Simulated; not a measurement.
## Single-point calculation, with input and output: MnNi3

The run: single-point calculation of MnNi3 (Pm-3m, 4 atoms in the cell). Method and program: DFT, PBE, PAW with the program's default frozen-core files, scalar-relativistic, spin-polarised.

The structure derives from an entry of the Crystallography Open Database. It belongs to a series of runs on one base structure; here: collinear moments, PAW files. Figures and captions count atoms from 1; the log counts them from 0 in places.

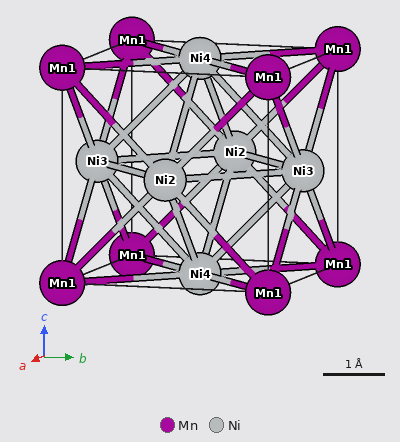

The structure as given in the input (ball-and-stick view of the cell of the calculation, seen slightly off an axis; atoms are numbered from 1 in the order of the input). An atom can appear more than once, as a periodic image.

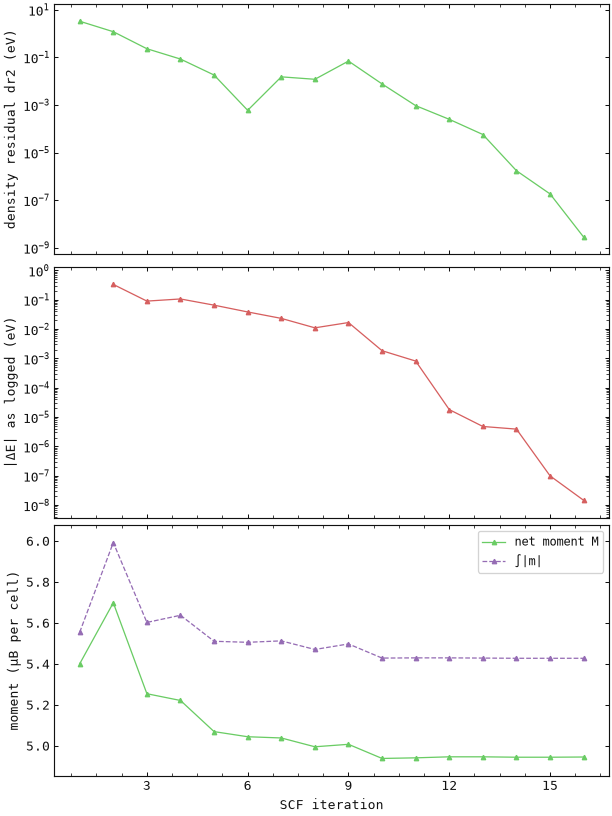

Convergence of the self-consistent field: density residual dr2, size of the energy change and magnetic moment against the SCF iteration. The residual falls unevenly and jumps up by a factor of two or more 2 times on the way down. The net moment goes from 5.4 to 4.9 μB per cell.

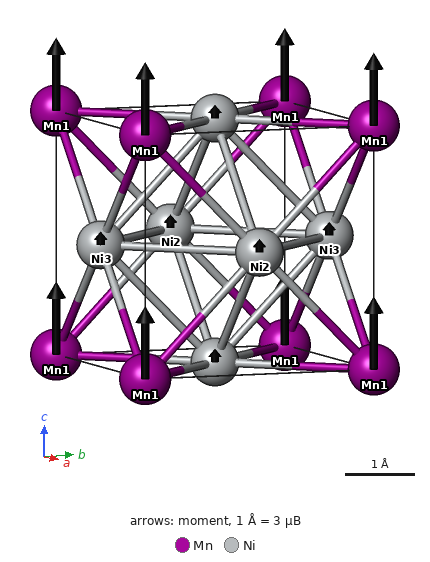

Magnetic moments of the sites as black arrows (ball-and-stick view of the cell of the calculation, seen slightly off an axis; atoms are numbered from 1 in the order of the input); small moments hardly show. The run is collinear, so the axis drawn is arbitrary. Site moments: Mn1 (3.23 μB); all 3 Ni atoms (0.59 μB). They are counted near the atoms and needn't add up to the moment of the cell.

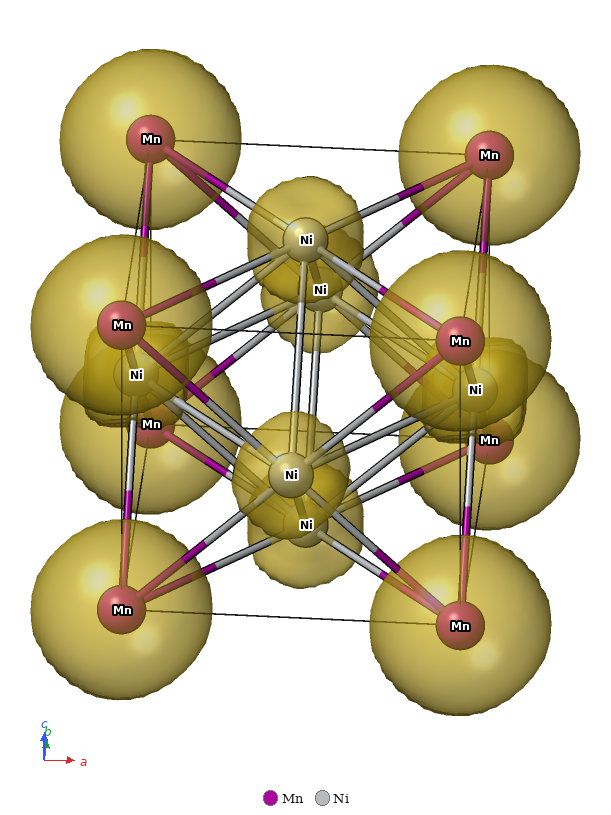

Isosurfaces of the spin density at +0.15 (yellow) and −0.15 e/Å³ (cyan), seen at an oblique angle. Sticks mark near contacts. The outline is the cell set on symmetry axes. The cell of the calculation (4 atoms) carries 4.9 μB net. Only one sign reaches the isovalue. Core electrons are frozen (PAW), so the fields are smoothed inside the atomic spheres.

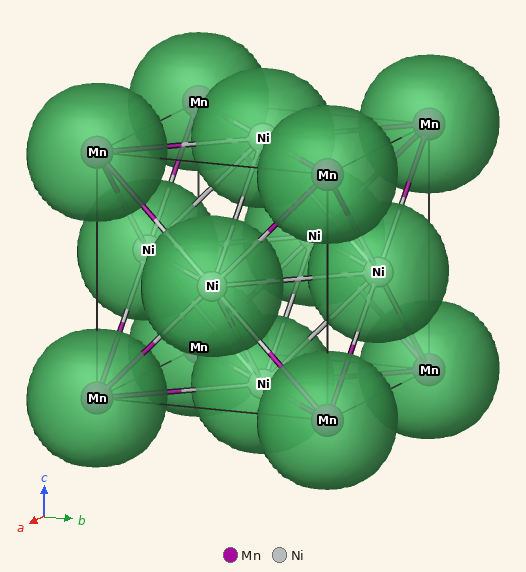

Isosurface of the valence electron density at 0.4 e/Å³ (green), seen slightly off an axis. Sticks mark near contacts. The outline is the cell set on symmetry axes. At this value the density breaks into separate islands; it holds about 90 % of the electrons treated as valence (semicore included). It is pinched off along the Mn–Ni (2.54 Å) and Ni–Ni (2.54 Å) contacts. On the grid the lowest density along these lines, outside the cores, is 0.3 e/Å³ (Mn–Ni, 2.54 Å) and 0.3 e/Å³ (Ni–Ni, 2.54 Å).

The input that produced these results follows, with the program's output.

### Input file
```yaml
crystal:
  lattice:
    - [3.593, 0.0, 0.0]
    - [0.0, 3.593, 0.0]
    - [0.0, 0.0, 3.593]
  atoms:
    - { symbol: Mn, position: [0.0, 0.0, 0.0], spin: 4.0 }
    - { symbol: Ni, position: [0.0, 0.5, 0.5], spin: 1.5 }
    - { symbol: Ni, position: [0.5, 0.0, 0.5], spin: 1.5 }
    - { symbol: Ni, position: [0.5, 0.5, 0.0], spin: 1.5 }
magnetization:
  spin_polarized: true
kpoints:
  mp_grid: { grid: [7, 7, 7] }
scf:
  occupations: { method: fermi_dirac, width: 0.03 }
  lower_state_search: "off"
hamiltonian:
  xc: pbe
  pseudopotentials: { kind: paw }
output:
  forces: true
  stress: true
  eigenvalues: true
  write_density: true
  write_potential: true
  elf: true
  volumetric_format: npy
```

Launch command:
```bash
dft run input.yaml --threads 2 --pin off --max-ram 4096MiB --backend cpu --events-out ev --progress --plain --runs-dir out
```

### Log
```
Engine: dft, aarch64-unknown-linux-gnu
Pseudopotentials: kind: paw
Pseudopotential: Mn, paw, valence charge 15, recommended cutoff 420 eV (normal), Mn.paw
Pseudopotential: Ni, paw, valence charge 18, recommended cutoff 420 eV (normal), Ni.paw
Functional definition: PBE
  parameter kappa = 0.804
  parameter beta = 0.06672455060314922
  exchange = pbe_x(kappa = kappa, mu = beta*pi^2/3)
  correlation = pbe_c(beta = beta)
Crystal: 4 atoms, lattice volume = 46.384 Å³
Basis set: ecut = 420 eV, 925 PW (Γ), exchange–correlation on 50×50×50 points (8 copies of the dense FFT grid, shifted against one another)
Bands: 47, of which v1, the nominal top of the filled ones, is band 35 counted from 1 (34 counted from 0)
Symmetry: 48 space group operations
Space group: Pm-3m (ITA 221), of the structure as read, at distance tolerance 3.6e-5 Å
Magnetic group: BNS 221.92 (UNI 1594), of the structure as read, at distance tolerance 3.6e-5 Å
k-points: 20 of 343
Non-local potential: Mn, projectors of the file, l = 0: 3, l = 1: 2, l = 2: 3, l = 3: 1
Non-local potential: Ni, projectors of the file, l = 0: 3, l = 1: 2, l = 2: 3, l = 3: 1
PAW form: soft (Blöchl's): semilocal exchange-correlation on the pseudo side does not see the compensation charge
PAW one-centre angular grid: Mn, 590 points (default); XC on 64 Gauss nodes
PAW one-centre angular grid: Ni, 590 points (default); XC on 64 Gauss nodes
Initial density: superposition of atomic densities (chi_scale 0.1, normalization cell)
Starting moments: Σ|m| = 8.5 μB on 4 of 4 sites
Initial wavefunctions: pseudopotential atomic-orbital guess
Functional: x = pbe(κ = 0.804, μ = 0.2195149727645171), c = pbe(β = 0.06672455060314922)
SCF iter   1: F=—  HF=-21417.751637 eV  |F-HF|=—  |Δ(HF+E_count)|=         —  Δρ=1.12e-1 (↑7.44e-2 ↓1.12e-1)  dr2=3.31e0  dr2_m=3.03e0  M=5.400 μB ∫|m|=5.554 μB  β_m=0.30  ethr=3.10e-3  ⟨swp⟩=5.2  Hψ=6224  notcnv=0
preconditioner: auto → Kerker (q_TF=auto, 2.915 Å⁻¹)  [metal: Δε(μ)=0.036 eV  Ē_g=9.997 eV  σ=0.030 eV  W_gap=0.29  n_scr=18 (ndim 8)  ℏωp=33.2 eV  f_vac=0.000  D(μ)=4.15/eV (n_scr^D=56)]
spin=Collinear: Kerker preconditioning applied to the charge; magnetization (m = ρ↑ − ρ↓) channel mixes plain (no charge-response kernel on spin).
SCF iter   2: F=—  HF=-21418.086163 eV  |F-HF|=—  |Δ(HF+E_count)|=   3.35e-1  Δρ=5.45e-2 (↑5.45e-2 ↓4.36e-2)  dr2=1.20e0  dr2_m=6.50e-1  M=5.698 μB ∫|m|=5.992 μB  β_m=0.30  ethr=3.10e-3  ⟨swp⟩=3.0  Hψ=2866  notcnv=0  defer=190
SCF iter   3: F=—  HF=-21418.176697 eV  |F-HF|=—  |Δ(HF+E_count)|=   9.05e-2  Δρ=5.52e-2 (↑3.94e-2 ↓5.52e-2)  dr2=2.31e-1  dr2_m=9.09e-1  M=5.254 μB ∫|m|=5.602 μB  β_m=0.30  ethr=1.74e-3  ⟨swp⟩=2.5  Hψ=2314  notcnv=0  defer=190
SCF iter   4: F=—  HF=-21418.283435 eV  |F-HF|=—  |Δ(HF+E_count)|=   1.07e-1  Δρ=3.32e-2 (↑3.32e-2 ↓3.08e-2)  dr2=8.50e-2  dr2_m=4.13e-1  M=5.221 μB ∫|m|=5.637 μB  β_m=0.30  ethr=3.35e-4  ⟨swp⟩=2.2  Hψ=2456  notcnv=0  defer=191
SCF iter   5: F=—  HF=-21418.349198 eV  |F-HF|=—  |Δ(HF+E_count)|=   6.58e-2  Δρ=2.88e-2 (↑2.76e-2 ↓2.88e-2)  dr2=1.81e-2  dr2_m=3.36e-1  M=5.069 μB ∫|m|=5.510 μB  β_m=0.30  ethr=1.23e-4  ⟨swp⟩=2.7  Hψ=2404  notcnv=0  defer=190
SCF iter   6: F=—  HF=-21418.387846 eV  |F-HF|=—  |Δ(HF+E_count)|=   3.86e-2  Δρ=2.09e-2 (↑2.09e-2 ↓2.00e-2)  dr2=5.95e-4  dr2_m=1.77e-1  M=5.044 μB ∫|m|=5.505 μB  β_m=0.30  ethr=2.63e-5  ⟨swp⟩=2.3  Hψ=2464  notcnv=0  defer=190
SCF iter   7: F=—  HF=-21418.411177 eV  |F-HF|=—  |Δ(HF+E_count)|=   2.33e-2  Δρ=1.59e-2 (↑1.59e-2 ↓1.33e-2)  dr2=1.52e-2  dr2_m=8.73e-2  M=5.038 μB ∫|m|=5.512 μB  β_m=0.30  ethr=8.63e-7  ⟨swp⟩=2.4  Hψ=3548  notcnv=0  defer=190
Mixer restart at iter 7: flushing history
spin-set hold released at iteration 7 (site moments contracting): the magnetisation degrees of freedom join the quasi-Newton model from the next iteration; the mixer history was flushed
SCF iter   8: F=—  HF=-21418.422277 eV  |F-HF|=—  |Δ(HF+E_count)|=   1.11e-2  Δρ=1.40e-2 (↑1.14e-2 ↓1.40e-2)  dr2=1.20e-2  dr2_m=6.63e-2  M=4.995 μB ∫|m|=5.470 μB  β_m=0.65  ethr=8.63e-7  ⟨swp⟩=2.4  Hψ=3390  notcnv=0  defer=190
SCF iter   9: F=—  HF=-21418.439053 eV  |F-HF|=—  |Δ(HF+E_count)|=   1.68e-2  Δρ=9.36e-3 (↑9.36e-3 ↓5.13e-3)  dr2=7.00e-2  dr2_m=5.10e-3  M=5.007 μB ∫|m|=5.497 μB  β_m=0.68  ethr=8.63e-7  ⟨swp⟩=3.1  Hψ=4018  notcnv=0  defer=193
SCF iter  10: F=—  HF=-21418.437212 eV  |F-HF|=—  |Δ(HF+E_count)|=   1.84e-3  Δρ=3.94e-3 (↑1.20e-3 ↓3.94e-3)  dr2=7.64e-3  dr2_m=1.02e-3  M=4.938 μB ∫|m|=5.428 μB  β_m=0.57  ethr=8.63e-7  ⟨swp⟩=2.8  Hψ=3888  notcnv=0  defer=193
SCF iter  11: F=—  HF=-21418.436395 eV  |F-HF|=—  |Δ(HF+E_count)|=   8.17e-4  Δρ=1.53e-3 (↑3.11e-4 ↓1.53e-3)  dr2=9.36e-4  dr2_m=3.03e-4  M=4.941 μB ∫|m|=5.429 μB  β_m=0.79  ethr=8.63e-7  ⟨swp⟩=2.1  Hψ=3464  notcnv=0  defer=193
SCF iter  12: F=—  HF=-21418.436413 eV  |F-HF|=—  |Δ(HF+E_count)|=   1.81e-5  Δρ=5.65e-4 (↑4.33e-4 ↓5.65e-4)  dr2=2.49e-4  dr2_m=4.29e-5  M=4.946 μB ∫|m|=5.429 μB  β_m=0.89  ethr=8.63e-7  ⟨swp⟩=1.6  Hψ=2052  notcnv=0  defer=193
SCF iter  13: F=—  HF=-21418.436409 eV  |F-HF|=—  |Δ(HF+E_count)|=   4.81e-6  Δρ=2.47e-4 (↑1.72e-4 ↓2.47e-4)  dr2=5.72e-5  dr2_m=3.47e-6  M=4.946 μB ∫|m|=5.428 μB  β_m=0.95  ethr=3.60e-7  ⟨swp⟩=1.1  Hψ=1701  notcnv=0  defer=193
SCF iter  14: F=—  HF=-21418.436405 eV  |F-HF|=—  |Δ(HF+E_count)|=   3.91e-6  Δρ=3.33e-5 (↑3.25e-5 ↓3.33e-5)  dr2=1.72e-6  dr2_m=1.59e-7  M=4.944 μB ∫|m|=5.427 μB  β_m=0.97  ethr=8.28e-8  ⟨swp⟩=1.1  Hψ=1707  notcnv=0  defer=193
SCF iter  15: F=—  HF=-21418.436405 eV  |F-HF|=—  |Δ(HF+E_count)|=   9.96e-8  Δρ=1.03e-5 (↑1.03e-5 ↓8.76e-6)  dr2=1.82e-7  dr2_m=4.98e-9  M=4.944 μB ∫|m|=5.427 μB  β_m=0.93  ethr=2.50e-9  ⟨swp⟩=1.1  Hψ=1746  notcnv=0  defer=193
SCF iter  16: F=-21418.436405 eV  HF=-21418.436405 eV  |F-HF|=2.14e-9  |Δ(HF+E_count)|=   1.46e-8  Δρ=2.14e-6 (↑1.22e-6 ↓2.14e-6)  dr2=2.78e-9  dr2_m=4.92e-10  M=4.945 μB ∫|m|=5.427 μB  ethr=1.45e-10  ⟨swp⟩=12.5  Hψ=12213  notcnv=0
SCF 1 converged in 16 iterations: F = -21418.436405 eV  dr2 = 2.78e-9
  greatest PAW one-centre occupation: 1.001 electrons in one spin orbital (limit 2), on the Mn atom at site 0 (counted from 0), in its partial waves of l = 1
SCF converged after 16 iterations
Magnetization: 4.9445 μB (36.9723 up, 32.0277 down)
Absolute magnetization: 5.4285 μB (∫|ρ↑−ρ↓|, with the PAW one-centre terms)
Spin contamination: 0.1731 ħ² per cell (⟨S²⟩ above its minimum at these occupations)
Per-site moments (μB) at R_I (Å): [(3.2288528841290938, 1.048011799231347), (0.59072712755596, 1.048011799231347), (0.5907271275559605, 1.048011799231347), (0.59072712755596, 1.048011799231347)]
Free energy (F): -21418.436405 eV
Harris-Foulkes:  -21418.436405 eV  (|F-HF|=2.14e-9)
Internal energy: -21418.429156 eV  (E = F + TS)
E sigma→0 (E₀):  -21418.432780 eV
Entropy (-TS):   -0.007249 eV (-1.812 meV/atom)
Fermi energy:    17.231415 eV
--- Per-component energies (eV) ---
  E_band       = -1093.606643
  E_kinetic    = 1148.765309
  E_local      = -12343.563349  (includes V_loc(G=0)·N_el)
  E_nonlocal   = 2150.282370
  E_hartree    = 5149.840035
  E_xc         = -367.405971
  E_vxc        = -472.615198  (∫ρ·V_xc dr)
  E_paw        = -6190.592450  (= ΣΔE_a)
  E_vpaw       = -1876.159633  (= ΣTr[D̂ρ^β])
  E_aug_tail   = 0.001395  (compensation charges beyond the density's cutoff)
  E_ewald      = -10965.756493
  E_smearing   = -0.007249  (= −TS)
  E_closure    = 0.000000  (closes the sum)
  Σ components = -21418.436405   (vs F -21418.436405, Δ=0.00e0)
--- Forces (eV/Å), atoms counted from 1 ---
  atom   1  Mn    -0.00000000    -0.00000000     0.00000000
  atom   2  Ni     0.00000000     0.00000000     0.00000000
  atom   3  Ni     0.00000000    -0.00000000     0.00000000
  atom   4  Ni     0.00000000    -0.00000000     0.00000000
  max |Σ_I F_I| component: 5.36e-29 eV/Å
--- Stress (GPa, compression-positive) ---
       -3.870935       0.000000       0.000000
        0.000000      -3.870935       0.000000
        0.000000       0.000000      -3.870935
  P = ⅓ Tr σ = -3.8709 GPa (-38.709 kbar)
--- Band table (eV; the first three rows and the last of 40) ---
  k-point 0 ↑: bands = ["-86.2153", "-86.1903", "-86.1903", "-63.2493", "-46.6418", "-46.6418", "-46.6418", "-46.5718", "-46.5718", "-46.5718", "-46.5255", "-46.5255", "-46.5255", "-31.9886", "-31.9886", "-31.9886", "8.6286", "12.5433", "12.5433", "13.1008", "13.2528", "13.2528", "13.2528", "15.0432", "15.0432", "15.0432", "16.1475", "16.1475", "16.6240", "16.7790", "16.7790", "16.7790", "17.0086", "17.0086", "17.3548", "17.3548", "17.3548", "19.6768", "19.6768", "19.6768", "26.1826", "26.1826", "26.6858", "31.0307", "31.0307", "31.0307", "31.9638"]
  k-point 1 ↑: bands = ["-86.2142", "-86.1914", "-86.1903", "-63.2492", "-46.6385", "-46.6385", "-46.6362", "-46.5727", "-46.5727", "-46.5720", "-46.5314", "-46.5279", "-46.5279", "-31.9901", "-31.9887", "-31.9887", "8.8859", "12.6105", "12.6746", "13.1918", "13.3344", "13.3438", "13.3438", "14.9471", "15.1181", "15.1181", "16.0588", "16.1820", "16.4054", "16.4054", "16.5392", "16.7792", "16.8919", "16.9370", "17.0309", "17.0309", "17.3539", "18.5382", "20.4497", "20.4497", "26.2443", "26.5226", "27.9694", "30.1828", "30.1828", "30.2543", "31.1730"]
  k-point 2 ↑: bands = ["-86.2112", "-86.1944", "-86.1903", "-63.2492", "-46.6301", "-46.6301", "-46.6207", "-46.5756", "-46.5756", "-46.5725", "-46.5477", "-46.5333", "-46.5333", "-31.9935", "-31.9890", "-31.9890", "9.6322", "12.6044", "13.0105", "13.4603", "13.5666", "13.6183", "13.6183", "14.6822", "15.3378", "15.3378", "15.5588", "15.5588", "15.8212", "16.2695", "16.2915", "16.5407", "16.5992", "16.5992", "16.7697", "16.7789", "16.7797", "17.3522", "22.0043", "22.0043", "26.4562", "26.6854", "28.0986", "28.0986", "28.8576", "29.7807", "31.1711"]
  k-point 19 ↓: bands = ["-85.4122", "-85.4109", "-85.4109", "-59.6522", "-45.8864", "-45.8792", "-45.8792", "-45.8784", "-45.7817", "-45.7817", "-45.7809", "-45.7398", "-45.7398", "-28.4712", "-28.4709", "-28.4709", "13.0946", "13.3443", "13.3443", "13.4728", "15.6140", "15.6140", "15.6597", "15.7417", "15.8969", "15.8969", "16.1314", "16.1314", "16.3961", "16.6383", "16.6383", "16.9918", "17.5027", "17.9805", "17.9805", "18.8513", "18.8513", "19.3662", "19.7766", "19.7766", "24.0439", "24.0439", "24.3357", "25.1711", "37.3300", "37.3300", "37.5885"]
```

### File rho_z.tsv
```
# z_ang	rho[e/angstrom^3]	rho_spin[e/angstrom^3]
# format = dft-planar-average/11
# lattice	3.593000000	0.000000000	0.000000000
# lattice	0.000000000	3.593000000	0.000000000
# lattice	0.000000000	0.000000000	3.593000000
# sites	4
# site	25	0.000000000	0.000000000	0.000000000
# site	28	0.000000000	1.796500000	1.796500000
# site	28	1.796500000	0.000000000	1.796500000
# site	28	1.796500000	1.796500000	0.000000000
0.000000	3.250890e0	3.766921e-1
0.143720	2.833484e0	3.378400e-1
0.287440	1.936981e0	2.413404e-1
0.431160	1.131251e0	1.404960e-1
0.574880	6.414062e-1	7.179747e-2
0.718600	4.143563e-1	3.321363e-2
0.862320	3.421521e-1	1.288905e-2
1.006040	3.634195e-1	3.831115e-3
1.149760	4.995572e-1	4.486509e-3
1.293480	8.528575e-1	1.649244e-2
1.437200	1.584769e0	4.572373e-2
1.580920	2.702575e0	9.499069e-2
1.724640	3.666374e0	1.410387e-1
1.868360	3.666374e0	1.410387e-1
2.012080	2.702575e0	9.499069e-2
2.155800	1.584769e0	4.572373e-2
2.299520	8.528575e-1	1.649244e-2
2.443240	4.995572e-1	4.486509e-3
2.586960	3.634195e-1	3.831115e-3
2.730680	3.421521e-1	1.288905e-2
2.874400	4.143563e-1	3.321363e-2
3.018120	6.414062e-1	7.179747e-2
3.161840	1.131251e0	1.404960e-1
3.305560	1.936981e0	2.413404e-1
3.449280	2.833484e0	3.378400e-1
```

### Key numbers

```json
{"quantity": "outcome", "value": "converged"}
{"quantity": "space group (tolerance 0.01 Å)", "value": "Pm-3m (221)"}
{"quantity": "electrons treated", "value": "69"}
{"quantity": "free energy", "value": "−21418.4364 eV"}
{"quantity": "Fermi energy", "value": "17.231 eV"}
{"quantity": "net moment of the cell", "value": "4.94 μB"}
{"quantity": "integrated absolute moment", "value": "5.43 μB"}
{"quantity": "pressure", "value": "−3.87 GPa"}
{"quantity": "largest force (length of the vector)", "value": "under 0.001 eV/Å"}
{"quantity": "hardware", "value": "2 threads of Arm Neoverse V2, 24 GiB of memory available, shared host"}
{"quantity": "wall time", "value": "4.7 s (CPU time 9.1 s)"}
{"quantity": "peak memory", "value": "0.36 GiB"}
```
